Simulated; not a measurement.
# CH₃FOSSi: single points with varied inputs, part 2 of 2

Gaussian basis; the settings change from run to run. Earlier steps stand in the parts before.

## 7. r2SCANh/def2-TZVPP

Options: D3(BJ) dispersion, relativity set to none.

in.yaml reads:

```yaml
crystal:
  periodic: [false, false, false]
  atoms:
    - {symbol: O, position_ang: [0.128073, 1.192367, 1.506034]}
    - {symbol: Si, position_ang: [0.585194, 0.279025, 0.248119]}
    - {symbol: F, position_ang: [2.089086, -0.096329, 0.546981]}
    - {symbol: C, position_ang: [-0.452437, -0.931164, -0.612827]}
    - {symbol: S, position_ang: [-0.066257, 0.622021, -1.671910]}
    - {symbol: H, position_ang: [-0.656691, 1.730387, 1.385000]}
    - {symbol: H, position_ang: [-1.514618, -1.026576, -0.408118]}
    - {symbol: H, position_ang: [-0.020149, -1.826933, -1.049080]}
basis:
  gaussian: {orbitals: def2-TZVPP}
hamiltonian: {xc: {name: r2SCANh}, dispersion: d3bj, pseudopotentials: {relativity: none}}
output: {forces: true}
```

On the command line:

```console
$ dft run in.yaml --threads 2 --pin off --events-out ev --progress --plain --max-ram 4352MiB
```

The log of the run (excerpt; [...] marks lines left out):

```text
Warning: the engine holds no damping parameters fitted to this dispersion correction and functional, so the run takes those fitted to r2scanh beside the three-body term, which d3bj leaves out (hamiltonian.dispersion, under Limitations)
Functional definition: r2SCANh
  name "r2SCANh"
  cite "Bursch, Neugebauer, Ehlert & Grimme, J. Chem. Phys. 156, 134105 (2022) doi:10.1063/5.0086040"
  cite "Furness, Kaplan, Ning, Perdew & Sun, J. Phys. Chem. Lett. 11, 8208 (2020) doi:10.1021/acs.jpclett.0c02405"
  cite "Furness, Kaplan, Ning, Perdew & Sun, J. Phys. Chem. Lett. 11, 9248 (2020) doi:10.1021/acs.jpclett.0c03077"
  parent r2scan
[...]
1236 factors; their error is unknown
[...]
mean field -24564.83652858 eV, -902.7410917811 hartree, gradient 1.6e-5 eV, S^2 0.000000; 0 other end points of the search recorded, 0 dependent functions left out
[...]
reference -24564.83653823 eV, -902.7410921357 hartree; 28, 28 occupied and 191, 191 virtual orbitals, 1236 factors
Total energy: -24564.89019864 eV, -902.7430641195 hartree
Atom 0 at     0.128073     1.192367     1.506034 Å, force    -0.076835     0.025736    -0.076380 eV/Å
Atom 1 at     0.585194     0.279025     0.248119 Å, force     0.023870    -0.006363    -0.000111 eV/Å
Atom 2 at     2.089086    -0.096329     0.546981 Å, force    -0.108916     0.023351    -0.014223 eV/Å
Atom 3 at    -0.452437    -0.931164    -0.612827 Å, force    -0.013980    -0.137257     0.127096 eV/Å
Atom 4 at    -0.066257     0.622021    -1.671910 Å, force     0.031725     0.091215    -0.045087 eV/Å
Atom 5 at    -0.656691     1.730387     1.385000 Å, force     0.107198    -0.077565     0.021524 eV/Å
Atom 6 at    -1.514618    -1.026576    -0.408118 Å, force     0.078688     0.009662    -0.036310 eV/Å
Atom 7 at    -0.020149    -1.826933    -1.049080 Å, force    -0.041750     0.071220     0.023491 eV/Å
Dipole moment:    -0.429512    -0.024596     0.134620 e Å
```

Wall time 9 s (2 threads of Arm Neoverse V2, shared host); peak memory 0.6 GiB.

Largest force 0.188 eV/Å, dipole 2.17 D.

## 8. RPBE/def2-TZVP

Set apart from the defaults: charge +1, multiplicity 2, restricted open-shell orbitals, atoms shaken by 0.15 Å, D4 dispersion, the search for lower states set to full.

in.yaml reads:

```yaml
crystal:
  periodic: [false, false, false]
  atoms:
    - {symbol: O, position_ang: [0.078126, 1.418208, 1.422184]}
    - {symbol: Si, position_ang: [0.746603, 0.356422, 0.027480]}
    - {symbol: F, position_ang: [2.047657, -0.046874, 0.736576]}
    - {symbol: C, position_ang: [-0.387150, -0.984068, -1.125125]}
    - {symbol: S, position_ang: [-0.064765, 0.952291, -1.715256]}
    - {symbol: H, position_ang: [-0.481908, 1.911606, 1.508169]}
    - {symbol: H, position_ang: [-1.337303, -1.035216, -0.474753]}
    - {symbol: H, position_ang: [0.171448, -1.928525, -1.202321]}
basis:
  gaussian: {orbitals: def2-TZVP}
total_charge: 1
magnetization: {spin_polarized: false, initial_magnetization: 1}
hamiltonian: {xc: {name: RPBE}, dispersion: d4}
scf: {lower_state_search: full}
output: {forces: true}
```

The command is unchanged.

The log of the run (excerpt; [...] marks lines left out):

```text
Functional definition: RPBE
  name "RPBE"
  cite "Hammer, Hansen & Nørskov, Phys. Rev. B 59, 7413 (1999) doi:10.1103/PhysRevB.59.7413"
  cite "Perdew, Burke & Ernzerhof, Phys. Rev. Lett. 77, 3865 (1996) doi:10.1103/PhysRevLett.77.3865"
[...]
1132 factors; their error is unknown
[...]
mean field -24553.41766744 eV, -902.3214563741 hartree, gradient 6.4e-6 eV, S^2 0.750000; 10 other end points of the search recorded, 0 dependent functions left out
[...]
reference -24553.41770422 eV, -902.3214577258 hartree; 28, 27 occupied and 157, 158 virtual orbitals, 1132 factors
Total energy: -24554.04613127 eV, -902.3445519938 hartree
Atom 0 at     0.078126     1.418208     1.422184 Å, force    20.376514   -18.635467    -5.208182 eV/Å
Atom 1 at     0.746603     0.356422     0.027480 Å, force    -2.901222     3.264504     4.315420 eV/Å
Atom 2 at     2.047657    -0.046874     0.736576 Å, force     1.420352    -0.810508    -0.057482 eV/Å
Atom 3 at    -0.387150    -0.984068    -1.125125 Å, force    -1.165647     2.263412     2.285584 eV/Å
Atom 4 at    -0.064765     0.952291    -1.715256 Å, force    -0.351079    -2.322021    -1.149638 eV/Å
Atom 5 at    -0.481908     1.911606     1.508169 Å, force   -18.726922    15.840606     2.069016 eV/Å
Atom 6 at    -1.337303    -1.035216    -0.474753 Å, force     0.882102     0.020237    -1.414248 eV/Å
Atom 7 at     0.171448    -1.928525    -1.202321 Å, force     0.465902     0.379237    -0.840470 eV/Å
Dipole moment:    -0.495956    -0.341797    -0.440131 e Å
```

It took 26 s on 2 threads of Arm Neoverse V2, shared host; peak memory 0.48 GiB.

Largest force 28.100 eV/Å.

## 9. revPBE0/def2-SVPD

This run has multiplicity 3, density fitting with cc-pVTZ-jkfit, D3(BJ) dispersion, high accuracy.

in.yaml reads:

```yaml
crystal:
  periodic: [false, false, false]
  atoms:
    - {symbol: O, position_ang: [0.128073, 1.192367, 1.506034]}
    - {symbol: Si, position_ang: [0.585194, 0.279025, 0.248119]}
    - {symbol: F, position_ang: [2.089086, -0.096329, 0.546981]}
    - {symbol: C, position_ang: [-0.452437, -0.931164, -0.612827]}
    - {symbol: S, position_ang: [-0.066257, 0.622021, -1.671910]}
    - {symbol: H, position_ang: [-0.656691, 1.730387, 1.385000]}
    - {symbol: H, position_ang: [-1.514618, -1.026576, -0.408118]}
    - {symbol: H, position_ang: [-0.020149, -1.826933, -1.049080]}
basis:
  gaussian: {orbitals: def2-SVPD, fitting: {mean_field: cc-pVTZ-jkfit}}
magnetization: {spin_polarized: true, initial_magnetization: 2}
hamiltonian: {xc: {name: revPBE0}, dispersion: d3bj}
accuracy: high
output: {forces: true}
```

Launched as before.

The log of the run (excerpt; [...] marks lines left out):

```text
Functional definition: revPBE0
  name "revPBE0"
  cite "Zhang & Yang, Phys. Rev. Lett. 80, 890 (1998) doi:10.1103/PhysRevLett.80.890"
  cite "Adamo & Barone, J. Chem. Phys. 110, 6158 (1999) doi:10.1063/1.478522"
  cite "Perdew, Burke & Ernzerhof, Phys. Rev. Lett. 77, 3865 (1996) doi:10.1103/PhysRevLett.77.3865"
[...]
569 factors; integrals over basis functions are off by at most 2.4e-1 eV
[...]
mean field -24544.76619444 eV, -902.0035206057 hartree, gradient 7.7e-8 eV, S^2 2.005473; 6 other end points of the search recorded, 0 dependent functions left out
[...]
reference -24544.76619859 eV, -902.0035207581 hartree; 29, 27 occupied and 112, 114 virtual orbitals, 569 factors
Total energy: -24545.17672319 eV, -902.0186072589 hartree
Atom 0 at     0.128073     1.192367     1.506034 Å, force    -0.409126     0.766614     0.658040 eV/Å
Atom 1 at     0.585194     0.279025     0.248119 Å, force    -0.702444    -1.587826     1.433510 eV/Å
Atom 2 at     2.089086    -0.096329     0.546981 Å, force     1.731238    -0.398590     0.134173 eV/Å
Atom 3 at    -0.452437    -0.931164    -0.612827 Å, force     0.000073    -1.976367     2.733410 eV/Å
Atom 4 at    -0.066257     0.622021    -1.671910 Å, force    -0.074102     3.731410    -4.959267 eV/Å
Atom 5 at    -0.656691     1.730387     1.385000 Å, force    -0.146526     0.121036     0.203179 eV/Å
Atom 6 at    -1.514618    -1.026576    -0.408118 Å, force    -0.569890    -0.137664     0.023538 eV/Å
Atom 7 at    -0.020149    -1.826933    -1.049080 Å, force     0.170777    -0.518613    -0.226582 eV/Å
Dipole moment:    -0.419458     0.092541    -0.063083 e Å
```

It took 19 s on 2 threads of Arm Neoverse V2, shared host; peak memory 0.4 GiB.

Largest force 6.207 eV/Å, dipole 2.09 D, ⟨S²⟩ 2.005.

## 10. wB97/6-31G*

Set apart from the defaults: charge +1, multiplicity 2.

in.yaml: that of step 9 with these lines changed.

```diff
@@ -12,6 +12,6 @@
 basis:
-  gaussian: {orbitals: def2-SVPD, fitting: {mean_field: cc-pVTZ-jkfit}}
-magnetization: {spin_polarized: true, initial_magnetization: 2}
-hamiltonian: {xc: {name: revPBE0}, dispersion: d3bj}
-accuracy: high
+  gaussian: {orbitals: "6-31G*"}
+total_charge: 1
+magnetization: {spin_polarized: true, initial_magnetization: 1}
+hamiltonian: {xc: {name: wB97}}
 output: {forces: true}
```

Launched as before.

The log of the run (excerpt; [...] marks lines left out):

```text
Functional definition: wB97
  name "wB97"
  cite "Chai & Head-Gordon, J. Chem. Phys. 128, 084106 (2008) doi:10.1063/1.2834918"
  cite "Becke, J. Chem. Phys. 107, 8554 (1997) doi:10.1063/1.475007"
[...]
  # The coefficients of nought are those of the uniform gas.
[...]
      + integral(e_c_pw_opposite_spin*poly(b97_u_opposite, 1, cos1, cos2, cos3, cos4))
974 factors; their error is unknown
316 factors; integrals over basis functions are off by at most 1.1e-5 eV
[...]
mean field -24553.41260524 eV, -902.3212703419 hartree, gradient 2.5e-5 eV, S^2 0.755316; 2 other end points of the search recorded, 0 dependent functions left out
[...]
reference -24553.41259672 eV, -902.3212700286 hartree; 28, 27 occupied and 61, 62 virtual orbitals, 974 factors
Total energy: -24553.41259672 eV, -902.3212700286 hartree
Atom 0 at     0.128073     1.192367     1.506034 Å, force    -0.055545    -0.185691    -1.063563 eV/Å
Atom 1 at     0.585194     0.279025     0.248119 Å, force     1.314502    -0.891418     3.925851 eV/Å
Atom 2 at     2.089086    -0.096329     0.546981 Å, force    -0.055107     0.016731    -0.703159 eV/Å
Atom 3 at    -0.452437    -0.931164    -0.612827 Å, force     0.453703     1.045900    -0.061335 eV/Å
Atom 4 at    -0.066257     0.622021    -1.671910 Å, force    -0.906889    -0.286025    -2.047944 eV/Å
Atom 5 at    -0.656691     1.730387     1.385000 Å, force    -0.481307     0.502212     0.460280 eV/Å
Atom 6 at    -1.514618    -1.026576    -0.408118 Å, force    -0.405418     0.037122    -0.162595 eV/Å
Atom 7 at    -0.020149    -1.826933    -1.049080 Å, force     0.136061    -0.238831    -0.347535 eV/Å
Dipole moment:    -0.826637    -0.026094    -0.624276 e Å
```

Wall time 20 s (2 threads of Arm Neoverse V2, shared host); peak memory 0.36 GiB.

Largest force 4.235 eV/Å, ⟨S²⟩ 0.755.

## 11. The runs in one table

```tsv
level	charge	multiplicity	geometry	functions	energy (eV)	time
PBE0-DH/def2-SVP	0	1	relaxed	93	-24540.079	4.9 s
r2SCAN50/def2-SVP	-1	2	relaxed	93	-24547.008	23 s
revPBE0/x2c-TZVPPall	0	3	shaken	219	-24608.925	38 s
r2SCANh/def2-TZVPP	0	1	scaled	219	-24562.759	9 s
wB97/def2-TZVPP	1	2	shaken	219	-24557.960	47 s
r2SCANh/def2-TZVPP	0	1	relaxed	219	-24564.890	9 s
RPBE/def2-TZVP	1	2	shaken	185	-24554.046	26 s
revPBE0/def2-SVPD	0	3	relaxed	141	-24545.177	19 s
wB97/6-31G*	1	2	relaxed	89	-24553.413	20 s
```

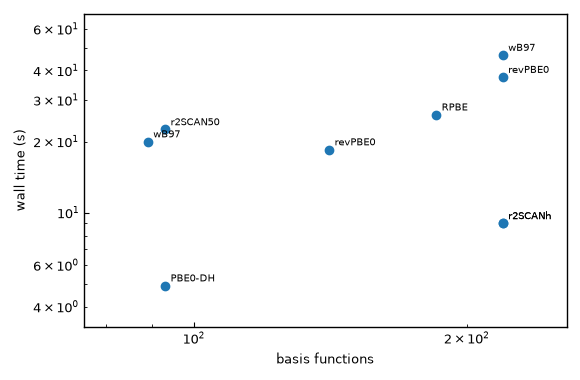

Wall time against the number of basis functions (shared host).

## 12. Outcome

This closing draws on all 2 parts.

```
                                         quantity                    value
                                             runs                        9
                                         quickest  PBE0-DH/def2-SVP, 4.9 s
                                          slowest    wB97/def2-TZVPP, 47 s
spread of total energies, same state and geometry                  24.8 eV
                  dipole, same state and geometry           2.17 to 2.27 D
```

What this shows: wB97/def2-TZVPP took 9 times as long as PBE0-DH/def2-SVP. The jobs differ in tasks and options as well as level. Total energies at one charge and spin differ by 25 eV between levels, so only differences within one level mean anything. At the PBE0-D4/def2-TZVP geometry and in the same state, runs without warnings or point charges leave forces up to 0.88 eV/Å (PBE0-DH/def2-SVP), against 7.1 eV/Å where the atoms were moved.
